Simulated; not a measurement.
**C₃H₃F₃: geometry relaxation**

System: C₃H₃F₃, SMILES FC1C(F)C1F.
Method: RKS PBE0-D4/def2-TZVP.

The geometry: PBE-D4/def2-SVP start. Figures and captions count atoms from 1; the log counts them from 0 in places.

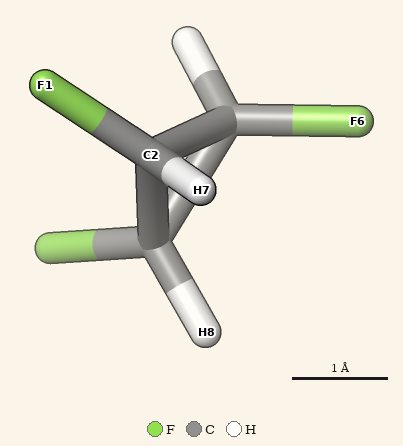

The structure as given in the input (stick view, seen at a tilt; atoms are numbered from 1 in the order of the input). Bond lengths as drawn: C–C 1.50 to 1.52 Å, C–F 1.36 Å and C–H 1.11 Å.

### Summary

| quantity | value |
| --- | --- |
| outcome | converged |
| total energy | −11302.1140 eV |
| mean-field energy | −11301.9962 eV |
| dispersion energy | −0.1178 eV |
| SCF solution under orbital rotations | stable |
| largest force (length of the vector) at the end | 0.002 eV/Å |
| dipole moment | 1.22 D |
| hardware | 4 threads of Arm Neoverse V1, 23 GiB of memory available, shared host |
| wall time | 18 s (CPU time 67 s) |
| peak memory | 0.46 GiB |

### Input file
```yaml
crystal:
  periodic: [false, false, false]
  atoms:
    - {symbol: F, position_ang: [1.960875, -0.273089, 0.087815]}
    - {symbol: C, position_ang: [0.772004, 0.184258, -0.391603]}
    - {symbol: C, position_ang: [-0.475501, -0.680903, -0.277594]}
    - {symbol: F, position_ang: [-0.398292, -1.909374, 0.303155]}
    - {symbol: C, position_ang: [-0.304253, 0.526880, 0.600418]}
    - {symbol: F, position_ang: [-1.086532, 1.631610, 0.427940]}
    - {symbol: H, position_ang: [0.865443, 0.800308, -1.304836]}
    - {symbol: H, position_ang: [-1.193897, -0.626866, -1.116174]}
    - {symbol: H, position_ang: [-0.051248, 0.300776, 1.653678]}
basis:
  gaussian: {orbitals: def2-TZVP}
hamiltonian: {xc: pbe0, dispersion: d4}
relax: {f_tol: 0.005, max_steps: 150}
```

Launched with:
```bash
dft run in.yaml --threads 4 --pin off --events-out ev --progress --plain --max-ram 10444MiB
```

### Output
```
Functional definition: PBE0
  name "PBE0"
  cite "Adamo & Barone, J. Chem. Phys. 110, 6158 (1999) doi:10.1063/1.478522"
  cite "Perdew, Burke & Ernzerhof, Phys. Rev. Lett. 77, 3865 (1996) doi:10.1103/PhysRevLett.77.3865"
  parent pbe
  parameter a = 0.25
  parameter kappa = 0.804
  parameter beta = 0.06672455060314922
  exchange = (1 - a)*pbe_x(kappa = kappa, mu = beta*pi^2/3) + a*exact_x
  correlation = pbe_c(beta = beta)
1140 factors; their error is unknown
mean field evaluation 1: about -11299.0734 eV, gradient 3.9e1 eV
mean field evaluation 2: about -11299.6652 eV, gradient 3.5e1 eV
mean field evaluation 4: about -11301.9401 eV, gradient 7.7e-1 eV
mean field evaluation 8: about -11301.9544 eV, gradient 5.9e-2 eV
mean field evaluation 16: about -11301.9544 eV, gradient 1.4e-5 eV
mean field -11301.95442542 eV, -415.3391643944 hartree, gradient 1.5e-5 eV, S^2 0.000000; 0 other end points of the search recorded, 0 dependent functions left out
the calculation of the forces begins
reference -11301.95444772 eV, -415.3391652140 hartree; 24, 24 occupied and 180, 180 virtual orbitals, 1140 factors
relax step   1: F+E_penalty+E_count = -11302.07174765 eV  Δ(F+E_penalty+E_count) = +0.000e0 eV  max|allowed force component| = 6.083e-1 eV/Å  Δτ_max = 0.0000 Å  (28 SCF iters, accepted)
these checks for a lower state are left out or cut short: starts, cluster_reference, orbital_swaps, neighbouring_geometries, increment
1140 factors; their error is unknown
mean field -11301.99149090 eV, -415.3405265256 hartree, gradient 5.9e-6 eV, S^2 0.000000; 0 other end points of the search recorded, 0 dependent functions left out
the calculation of the forces begins
reference -11301.99151305 eV, -415.3405273397 hartree; 24, 24 occupied and 180, 180 virtual orbitals, 1140 factors
relax step   2: F+E_penalty+E_count = -11302.10914298 eV  Δ(F+E_penalty+E_count) = -3.740e-2 eV  max|allowed force component| = 1.923e-1 eV/Å  Δτ_max = 0.0165 Å  (32 SCF iters, accepted)
these checks for a lower state are left out or cut short: starts, cluster_reference, orbital_swaps, neighbouring_geometries, increment
1140 factors; their error is unknown
mean field -11301.99597848 eV, -415.3406914412 hartree, gradient 5.9e-6 eV, S^2 0.000000; 0 other end points of the search recorded, 0 dependent functions left out
the calculation of the forces begins
reference -11301.99600059 eV, -415.3406922536 hartree; 24, 24 occupied and 180, 180 virtual orbitals, 1140 factors
relax step   3: F+E_penalty+E_count = -11302.11380251 eV  Δ(F+E_penalty+E_count) = -4.660e-3 eV  max|allowed force component| = 2.959e-2 eV/Å  Δτ_max = 0.0085 Å  (33 SCF iters, accepted)
these checks for a lower state are left out or cut short: starts, cluster_reference, orbital_swaps, neighbouring_geometries, increment
1140 factors; their error is unknown
mean field evaluation 32: about -11301.9821 eV, gradient 6.3e-1 eV
mean field -11301.99605253 eV, -415.3406941624 hartree, gradient 5.9e-6 eV, S^2 0.000000; 0 other end points of the search recorded, 0 dependent functions left out
the calculation of the forces begins
reference -11301.99607465 eV, -415.3406949752 hartree; 24, 24 occupied and 180, 180 virtual orbitals, 1140 factors
relax step   4: F+E_penalty+E_count = -11302.11388336 eV  Δ(F+E_penalty+E_count) = -8.085e-5 eV  max|allowed force component| = 1.691e-2 eV/Å  Δτ_max = 0.0017 Å  (33 SCF iters, accepted)
these checks for a lower state are left out or cut short: starts, cluster_reference, orbital_swaps, neighbouring_geometries, increment
1140 factors; their error is unknown
mean field -11301.99612217 eV, -415.3406967215 hartree, gradient 5.9e-6 eV, S^2 0.000000; 0 other end points of the search recorded, 0 dependent functions left out
the calculation of the forces begins
reference -11301.99614430 eV, -415.3406975348 hartree; 24, 24 occupied and 180, 180 virtual orbitals, 1140 factors
relax step   5: F+E_penalty+E_count = -11302.11396419 eV  Δ(F+E_penalty+E_count) = -8.082e-5 eV  max|allowed force component| = 1.372e-2 eV/Å  Δτ_max = 0.0046 Å  (33 SCF iters, accepted)
these checks for a lower state are left out or cut short: starts, cluster_reference, orbital_swaps, neighbouring_geometries, increment
1140 factors; their error is unknown
mean field -11301.99613261 eV, -415.3406971053 hartree, gradient 5.9e-6 eV, S^2 0.000000; 0 other end points of the search recorded, 0 dependent functions left out
the calculation of the forces begins
reference -11301.99615475 eV, -415.3406979190 hartree; 24, 24 occupied and 180, 180 virtual orbitals, 1140 factors
relax step   6: F+E_penalty+E_count = -11302.11397880 eV  Δ(F+E_penalty+E_count) = -1.462e-5 eV  max|allowed force component| = 1.383e-3 eV/Å  Δτ_max = 0.0016 Å  (33 SCF iters, accepted)
1140 factors; their error is unknown
mean field evaluation 64: about -11301.9822 eV, gradient 5.6e-1 eV
```

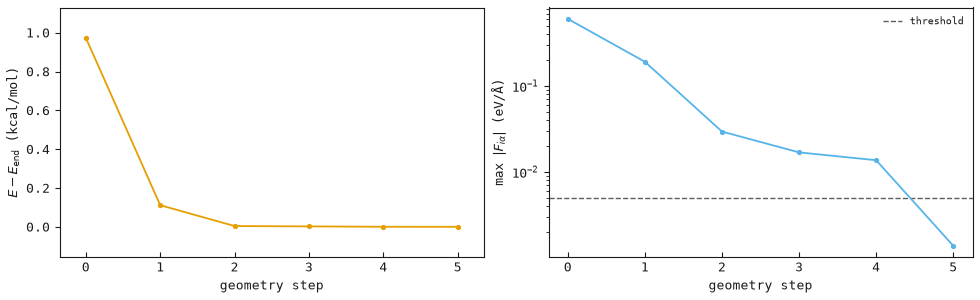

Progress of the relaxation, step by step (the first geometry is step 0 here and step 1 in the log).

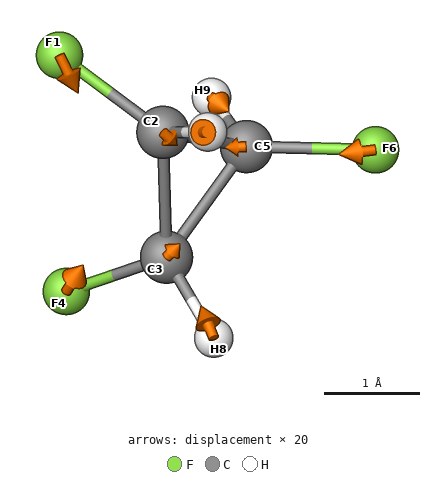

The starting structure with the displacements as orange arrows, magnified 20 times (ball-and-stick view, seen at a tilt). The two geometries are laid on each other by the best rigid fit. The largest moves after the best rigid fit, 0.023 Å, are those of F1 and F4. By element the largest moves are F 0.023 Å, H 0.021 Å, C 0.012 Å. Among the contacts that change: C2–H7 1.106 → 1.085 Å, C2–C3 1.522 → 1.505 Å, C2–C5 1.503 → 1.487 Å, C3–F4 1.361 → 1.351 Å. Over 5 geometry steps the energy falls by 0.97 kcal/mol. The largest force component goes from 0.61 to 0.0014 eV/Å. (Atoms are counted from 1 in the order of the input.)

```
mean field -11301.99613261 eV, -415.3406971053 hartree, gradient 5.9e-6 eV, S^2 0.000000; 1 other end points of the search recorded, 0 dependent functions left out
the calculation of the forces begins
reference -11301.99615475 eV, -415.3406979190 hartree; 24, 24 occupied and 180, 180 virtual orbitals, 1140 factors
Total energy: -11302.11400094 eV, -415.3450286867 hartree
Atom 0 at     1.938561    -0.277213     0.082513 Å, force    -0.001057     0.000230     0.000715 eV/Å
Atom 1 at     0.760494     0.185692    -0.391150 Å, force     0.001266     0.000372    -0.000802 eV/Å
Atom 2 at    -0.472999    -0.669821    -0.278466 Å, force    -0.000897    -0.001146    -0.000845 eV/Å
Atom 3 at    -0.387651    -1.890607     0.295016 Å, force     0.000209     0.001256     0.000561 eV/Å
Atom 4 at    -0.297697     0.517516     0.599766 Å, force     0.000658    -0.001155    -0.000229 eV/Å
Atom 5 at    -1.074985     1.615050     0.423892 Å, force    -0.000454     0.000493    -0.001383 eV/Å
Atom 6 at     0.860744     0.790746    -1.286440 Å, force    -0.001104    -0.000011     0.000335 eV/Å
Atom 7 at    -1.180705    -0.625139    -1.099956 Å, force     0.000451     0.000996     0.000296 eV/Å
Atom 8 at    -0.057164     0.307377     1.637625 Å, force     0.000927    -0.001035     0.001353 eV/Å
Dipole moment:    -0.102902     0.122258    -0.198221 e Å
```

### Trajectory as extended XYZ (Å, eV, eV/Å), 6 frames, from step=1 to step=6
```
9
Properties=species:S:1:pos:R:3:forces:R:3 step=1 energy=-11302.07175
F     1.9609   -0.2731    0.0878   -0.4544   0.1862  -0.1496
C     0.7720    0.1843   -0.3916   -0.3070   0.1481  -0.1535
C    -0.4755   -0.6809   -0.2776   -0.0531   0.3226  -0.1765
F    -0.3983   -1.9094    0.3032   -0.0372   0.4749  -0.1880
C    -0.3043    0.5269    0.6004    0.3244  -0.4340   0.2092
F    -1.0865    1.6316    0.4279    0.2787  -0.3968   0.0354
H     0.8654    0.8003   -1.3048   -0.0004  -0.4146   0.5377
H    -1.1939   -0.6269   -1.1162    0.4541  -0.1035   0.4935
H    -0.0512    0.3008    1.6537   -0.2052   0.2170  -0.6083
9
Properties=species:S:1:pos:R:3:forces:R:3 step=2 energy=-11302.10914
F     1.9480   -0.2672    0.0862   -0.1371   0.0403  -0.0578
C     0.7648    0.1857   -0.3919   -0.1649   0.0186   0.0324
C    -0.4746   -0.6739   -0.2786    0.0432   0.1615   0.0112
F    -0.3998   -1.8956    0.3006    0.0022   0.1371  -0.0710
C    -0.3000    0.5209    0.6013    0.1288  -0.1923  -0.0734
F    -1.0785    1.6206    0.4310    0.0730  -0.1027   0.0170
H     0.8595    0.7873   -1.2969    0.0055  -0.1044   0.1647
H    -1.1783   -0.6258   -1.1107    0.1153  -0.0290   0.1552
H    -0.0525    0.3015    1.6419   -0.0659   0.0709  -0.1784
9
Properties=species:S:1:pos:R:3:forces:R:3 step=3 energy=-11302.11380
F     1.9409   -0.2709    0.0842    0.0006  -0.0079   0.0032
C     0.7611    0.1857   -0.3906   -0.0255  -0.0052   0.0025
C    -0.4731   -0.6704   -0.2778    0.0136   0.0220  -0.0020
F    -0.3941   -1.8905    0.2974    0.0076  -0.0031   0.0029
C    -0.2983    0.5181    0.5984    0.0209  -0.0296  -0.0002
F    -1.0753    1.6159    0.4280   -0.0070   0.0093  -0.0068
H     0.8584    0.7866   -1.2885    0.0073   0.0099  -0.0120
H    -1.1763   -0.6244   -1.1025   -0.0131  -0.0047  -0.0104
H    -0.0546    0.3035    1.6343   -0.0043   0.0093   0.0229
9
Properties=species:S:1:pos:R:3:forces:R:3 step=4 energy=-11302.11388
F     1.9402   -0.2724    0.0839    0.0019  -0.0062   0.0031
C     0.7608    0.1856   -0.3907   -0.0080   0.0041  -0.0095
C    -0.4730   -0.6701   -0.2779   -0.0025   0.0083  -0.0106
F    -0.3926   -1.8903    0.2968    0.0056  -0.0037   0.0029
C    -0.2981    0.5180    0.5988    0.0133  -0.0169   0.0161
F    -1.0753    1.6158    0.4274   -0.0045   0.0057  -0.0065
H     0.8588    0.7872   -1.2885    0.0043   0.0039  -0.0006
H    -1.1771   -0.6246   -1.1024   -0.0052  -0.0030   0.0003
H    -0.0552    0.3045    1.6355   -0.0050   0.0077   0.0048
9
Properties=species:S:1:pos:R:3:forces:R:3 step=5 energy=-11302.11396
F     1.9391   -0.2758    0.0831   -0.0094  -0.0015  -0.0038
C     0.7605    0.1857   -0.3913    0.0137  -0.0004   0.0059
C    -0.4730   -0.6698   -0.2787   -0.0037  -0.0123   0.0075
F    -0.3891   -1.8906    0.2957    0.0041   0.0078  -0.0051
C    -0.2977    0.5174    0.5994    0.0001   0.0010   0.0034
F    -1.0750    1.6150    0.4239    0.0007  -0.0009   0.0018
H     0.8609    0.7908   -1.2864   -0.0026   0.0001  -0.0045
H    -1.1808   -0.6253   -1.0999    0.0003   0.0019  -0.0048
H    -0.0564    0.3062    1.6370   -0.0031   0.0043  -0.0003
9
Properties=species:S:1:pos:R:3:forces:R:3 step=6 energy=-11302.11398
F     1.9386   -0.2772    0.0825   -0.0011   0.0002   0.0007
C     0.7605    0.1857   -0.3911    0.0013   0.0004  -0.0008
C    -0.4730   -0.6698   -0.2785   -0.0009  -0.0011  -0.0008
F    -0.3877   -1.8906    0.2950    0.0002   0.0013   0.0006
C    -0.2977    0.5175    0.5998    0.0007  -0.0012  -0.0002
F    -1.0750    1.6151    0.4239   -0.0005   0.0005  -0.0014
H     0.8607    0.7907   -1.2864   -0.0011   0.0000   0.0003
H    -1.1807   -0.6251   -1.1000    0.0005   0.0010   0.0003
H    -0.0572    0.3074    1.6376    0.0009  -0.0010   0.0014
```

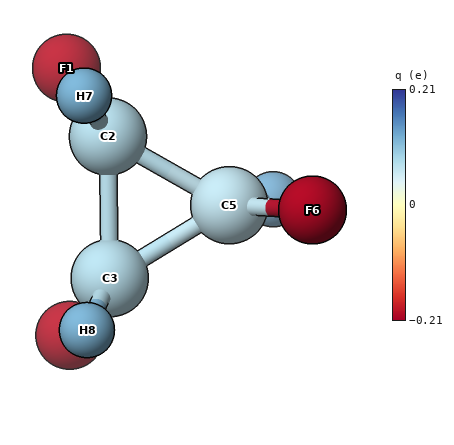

Mulliken charges, as the colour of each atom (ball-and-stick view, seen at a tilt; atoms are numbered from 1 in the order of the input). By element: F −0.20 to −0.19, C +0.07 to +0.08 and H +0.12 to +0.13 e.
